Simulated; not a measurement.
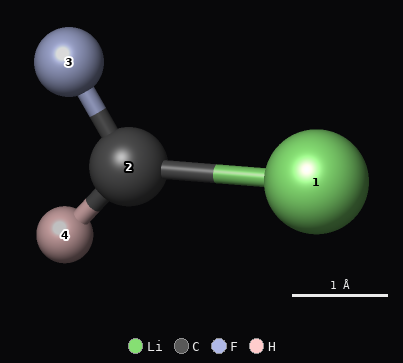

Figure 1. The structure as given in the input (ball-and-stick view, seen at a tilt; atoms are numbered from 1 in the order of the input). Sticks mark near contacts. Bond lengths as drawn: C–F 1.27 Å, C–H 1.11 Å and C–Li 2.14 Å.

**CHFLi (charge +1): single-point calculation**

System: CHFLi, charge +1.
Method: RKS PBE0-D4/def2-TZVPP.

The geometry comes from this level: PBE0-D4/def2-TZVP.

## What the program printed
```
Functional definition: PBE0
  name "PBE0"
  cite "Adamo & Barone, J. Chem. Phys. 110, 6158 (1999) doi:10.1063/1.478522"
  cite "Perdew, Burke & Ernzerhof, Phys. Rev. Lett. 77, 3865 (1996) doi:10.1103/PhysRevLett.77.3865"
  parent pbe
  parameter a = 0.25
  parameter kappa = 0.804
  parameter beta = 0.06672455060314922
  exchange = (1 - a)*pbe_x(kappa = kappa, mu = beta*pi^2/3) + a*exact_x
  correlation = pbe_c(beta = beta)
540 factors; their error is unknown
mean field evaluation 1: about -3954.7227 eV, gradient 7.5e1 eV
mean field evaluation 2: about -3937.0368 eV, gradient 1.3e2 eV
mean field evaluation 4: about -3962.8721 eV, gradient 5.0e0 eV
mean field evaluation 8: about -3962.9315 eV, gradient 3.1e-2 eV
mean field -3962.93155009 eV, -145.6350482945 hartree, gradient 2.3e-5 eV, S^2 0.000000; 0 other end points of the search recorded, 0 dependent functions left out
reference -3962.93157260 eV, -145.6350491215 hartree; 9, 9 occupied and 86, 86 virtual orbitals, 540 factors
Total energy: -3962.95096592 eV, -145.6357618129 hartree
```

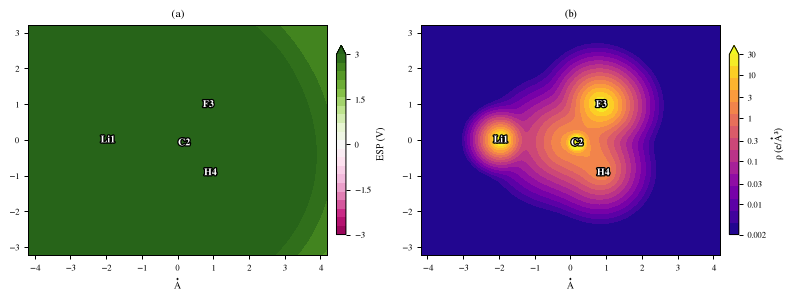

Figure 2. (a) molecular electrostatic potential; (b) electron density on the molecular plane. C–F (1.27 Å): ρ is about 2.8 e/Å³ halfway. C–Li (2.14 Å): ρ at the midpoint is about 0.41 e/Å³. C–H (1.11 Å): ρ is about 2.2 e/Å³ halfway. The potential has no marked negative region in this plane.

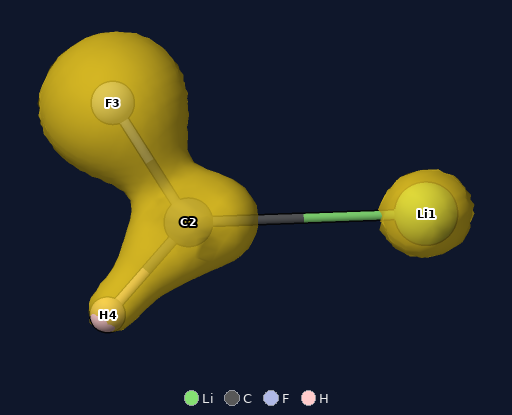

Figure 3. Isosurface of the electron density at 1.5 e/Å³ (yellow), seen face on. At this value the surface falls into two separate pieces. It is pinched off along the C–Li (2.14 Å) contacts. On the grid the lowest density along these lines, outside the cores, is 2.1 e/Å³ (C–F, 1.27 Å), 0.3 e/Å³ (C–Li, 2.14 Å) and 2 e/Å³ (C–H, 1.11 Å).

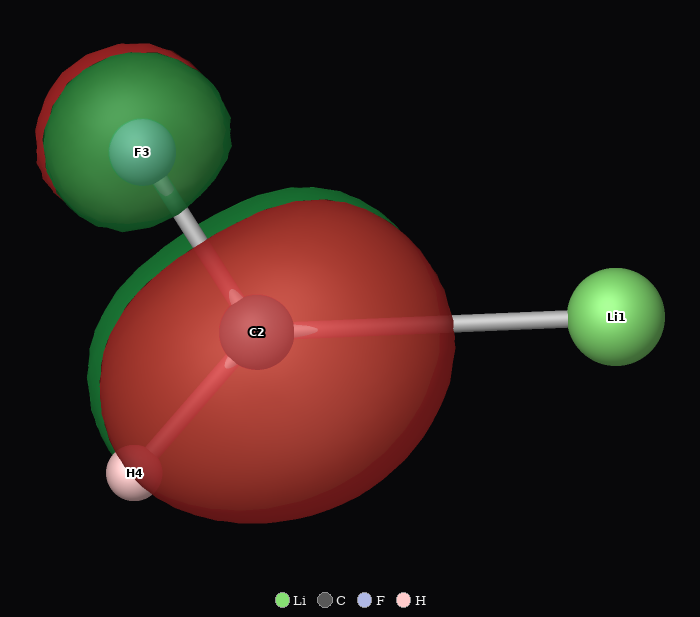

Figure 4. One frontier orbital at ±0.15 Å⁻³ᐟ² (green and red are the two phases), seen face on. The LUMO, at −8.66 eV.

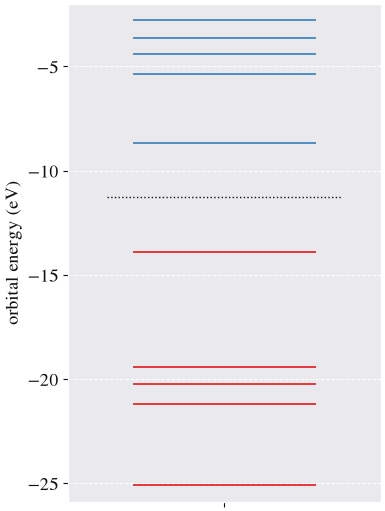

Figure 5. Orbital energies near the frontier; the dotted line parts filled from empty levels, and levels within 0.02 eV of each other stand side by side. Highest filled −13.90 eV, lowest empty −8.66 eV, 5.24 eV apart.

The run was set up as follows.

## Input
```yaml
crystal:
  periodic: [false, false, false]
  atoms:
    - {symbol: Li, position_ang: [1.564512, 0.828471, 1.699749]}
    - {symbol: C, position_ang: [0.722973, -0.699770, 0.463725]}
    - {symbol: F, position_ang: [1.240417, -1.860367, 0.443138]}
    - {symbol: H, position_ang: [-0.139976, -0.727001, -0.231417]}
basis:
  gaussian: {orbitals: def2-TZVPP}
total_charge: 1
hamiltonian: {xc: pbe0, dispersion: d4}
output: {orbitals: {seedname: orbitals}}
```

Launched with:
```bash
dft run in.yaml --threads 2 --pin off --events-out ev --progress --plain --max-ram 4352MiB
```

## Key numbers

- outcome: converged
- total energy: −3962.9510 eV
- mean-field energy: −3962.9316 eV
- dispersion energy: −0.0194 eV
- SCF solution under orbital rotations: stable
- HOMO: −13.90 eV
- LUMO: −8.66 eV
- hardware: 2 threads of Arm Neoverse V1, 23 GiB of memory available, shared host
- wall time: 0.66 s (CPU time 1.1 s)
- peak memory: 0.11 GiB
